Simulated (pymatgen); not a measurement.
# X-ray and neutron powder patterns of CaMoO₃

CaMoO₃ in the orthorhombic space group Pnma; a = 5.582 Å, b = 7.780 Å and c = 5.451 Å. The two patterns below are simulations from the same structure, for Cu Kα₁ radiation (1.5406 Å) and neutrons of 1.594 Å (without magnetic scattering). The axis d doesn’t depend on the wavelength, so lines of the same planes stand at the same place.

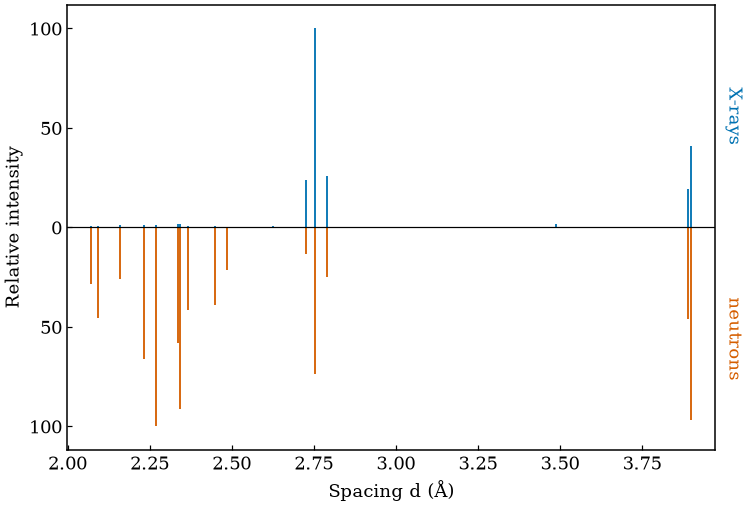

In the range that both cover, (121) (d = 2.754 Å) is the strongest line with X-rays and (220) (d = 2.268 Å) with neutrons. (220) goes from 1 % with X-rays to 100 % with neutrons. (121) goes from 100 % with X-rays to 74 % with neutrons. X-rays scatter from electrons, so Mo with 42 of them outweighs O with 8, and the atoms' scattering falls off towards small d. Neutrons scatter from nuclei, without such a fall-off, and with scattering lengths that have nothing to do with the number of electrons: 6.7 fm for Mo, 4.7 fm for Ca and 5.8 fm for O. The X-ray pattern was computed with B factors of 0.4 to 0.8 Å², the neutron pattern with B factors of 0.8 to 1.3 Å². Both patterns are scaled to their strongest line in the range shown; lines under about 2 % are missing.

Wall times of the underlying runs (pymatgen, CaMoO3), all on 1 thread of Arm Neoverse V1, shared host:

| run | wall time |
| --- | --- |
| X-ray powder pattern | 1.5 s |
| neutron powder pattern | 1.5 s |
